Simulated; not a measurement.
# Single-point calculation, with input and output: CuHCl (charge +1)

System: CuHCl, charge +1.
Method: RKS PBE0-D4/def2-TZVPPD.

The geometry is a complex of two molecules. The geometry comes from this level: PBE0-D4/def2-TZVP.

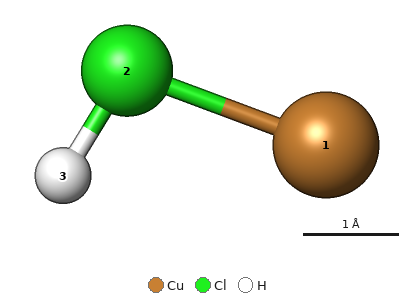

The structure as given in the input (ball-and-stick view, seen on its broad side; atoms are numbered from 1 in the order of the input). Sticks mark near contacts.

## Results in brief

- outcome: converged
- total energy: −57162.2534 eV
- mean-field energy: −57162.2230 eV
- dispersion energy: −0.0304 eV
- SCF solution under orbital rotations: stable
- HOMO: −14.37 eV
- LUMO: −8.39 eV
- hardware: 2 threads of Arm Neoverse V1, 23 GiB of memory available, shared host
- wall time: 1.8 s (CPU time 3.3 s)
- peak memory: 0.28 GiB

## Input
```yaml
crystal:
  periodic: [false, false, false]
  atoms:
    - {symbol: Cu, position_ang: [0.044312, -0.007562, -1.628115]}
    - {symbol: Cl, position_ang: [0.558160, -0.095510, 0.546500]}
    - {symbol: H, position_ang: [-0.602470, 0.103072, 1.081615]}
basis:
  gaussian: {orbitals: "def2-TZVPPD.json"}
total_charge: 1
hamiltonian: {xc: pbe0, dispersion: d4}
output: {orbitals: {seedname: orbitals}}
```

Launched with:
```bash
dft run in.yaml --threads 2 --pin off --events-out ev --progress --plain --max-ram 5222MiB
```

## Output
```
Functional definition: PBE0
  name "PBE0"
  cite "Adamo & Barone, J. Chem. Phys. 110, 6158 (1999) doi:10.1063/1.478522"
  cite "Perdew, Burke & Ernzerhof, Phys. Rev. Lett. 77, 3865 (1996) doi:10.1103/PhysRevLett.77.3865"
  parent pbe
  parameter a = 0.25
  parameter kappa = 0.804
  parameter beta = 0.06672455060314922
  exchange = (1 - a)*pbe_x(kappa = kappa, mu = beta*pi^2/3) + a*exact_x
  correlation = pbe_c(beta = beta)
979 factors; their error is unknown
mean field evaluation 1: about -57142.3646 eV, gradient 1.6e2 eV
mean field evaluation 2: about -56210.6058 eV, gradient 5.6e2 eV
mean field evaluation 4: about -57156.8426 eV, gradient 6.7e1 eV
mean field evaluation 8: about -57162.0751 eV, gradient 1.7e-1 eV
mean field evaluation 16: about -57162.2230 eV, gradient 1.1e-4 eV
mean field -57162.22298286 eV, -2100.6729486739 hartree, gradient 1.9e-5 eV, S^2 0.000000; 0 other end points of the search recorded, 0 dependent functions left out
reference -57162.22301546 eV, -2100.6729498717 hartree; 23, 23 occupied and 112, 112 virtual orbitals, 979 factors
Total energy: -57162.25341490 eV, -2100.6740670308 hartree
```

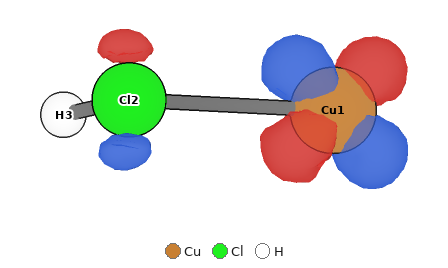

The HOMO−1 at ±0.3 Å⁻³ᐟ² (red and blue are the two phases), seen from the side. Its energy is −14.60 eV.

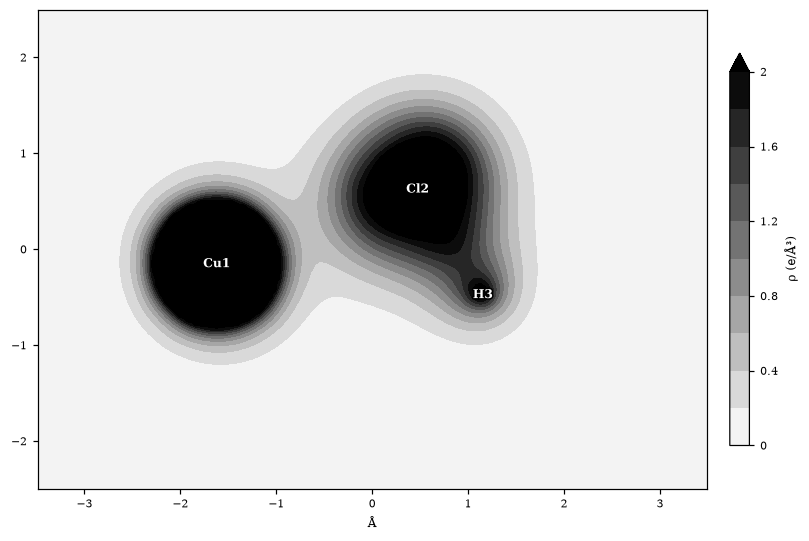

Total electron density on the molecular plane. The plane passes through Cu, Cl and H nuclei.

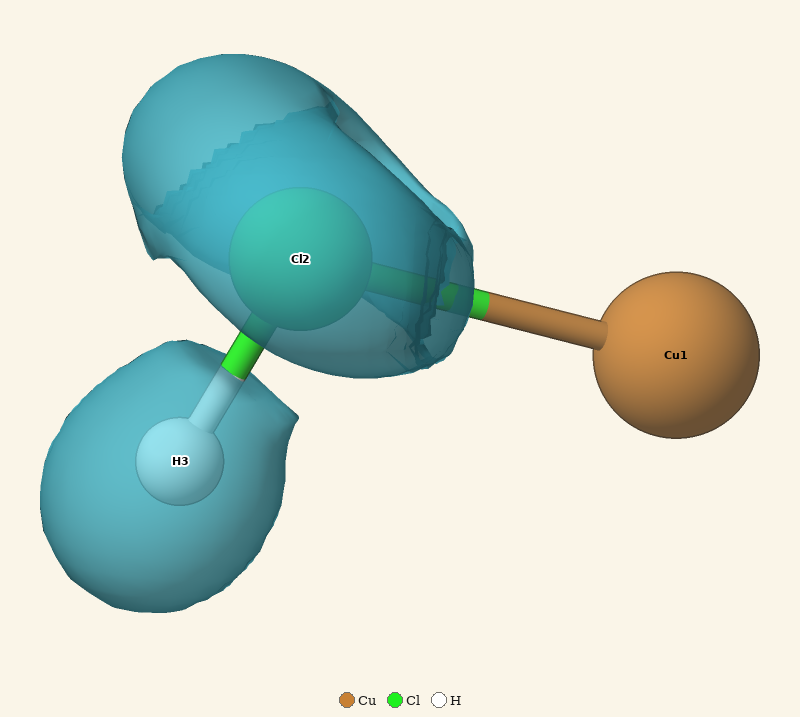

Isosurface of the electron localisation function at 0.85 (cyan), seen at a tilt. Core shells and regions of very low density are left out. Values along some short contacts: Cu–Cl (2.24 Å): the ELF peaks at about 0.90 in the valence shell of Cl, 0.8 Å from its nucleus, and is about 0.40 at the midpoint.

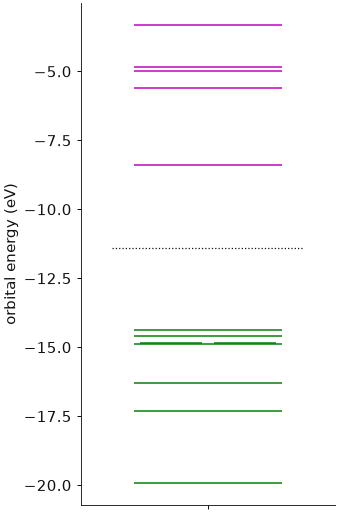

Orbital energies near the frontier; the dotted line parts filled from empty levels, and levels within 0.02 eV of each other stand side by side. Highest filled −14.37 eV, lowest empty −8.39 eV, 5.98 eV apart.
